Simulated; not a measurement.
# Ca₅Sb₃: crystal structure

Ca₅Sb₃ in the hexagonal space group P6₃/mcm, a = 8.863 Å and c = 6.717 Å. Cell and atoms were relaxed with LDA.

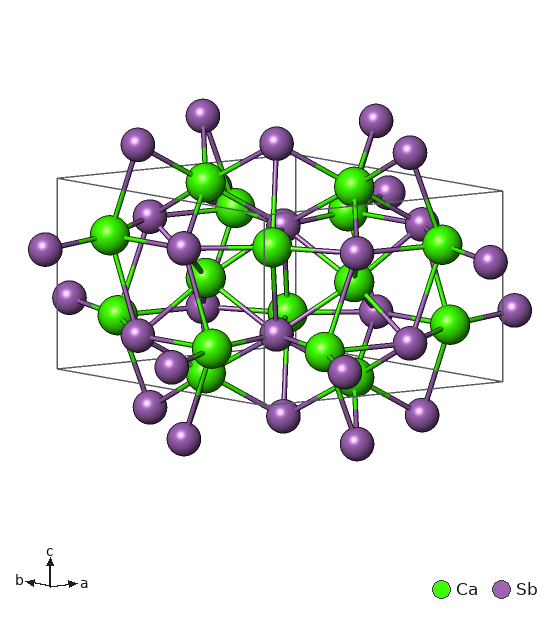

The frame is the conventional cell. Atoms beyond the cell are drawn where they complete the neighbours of those inside.

Of the 10 Ca atoms in the cell, 4 have six Sb neighbours, 3.22 Å away. The other 6 have five Sb neighbours, three at 3.03–3.17 Å and two at 3.57 Å. Each Sb is bound to nine Ca. Taken together, the bonds run through the whole crystal in three dimensions.

The conventional cell holds 2 formula units in 457.0 Å³, which makes a density of 4.11 g/cm³. The structure is taken as given: this run doesn't tell whether it is the form that the compound takes at room conditions.

Cost of the run (cell relaxation, LDA, Ca5Sb3, 16 atoms, k-mesh 5×5×6, cutoff 420 eV): 66 s of wall time on 4 threads of Intel Xeon Platinum 8488C (Sapphire Rapids), shared host.
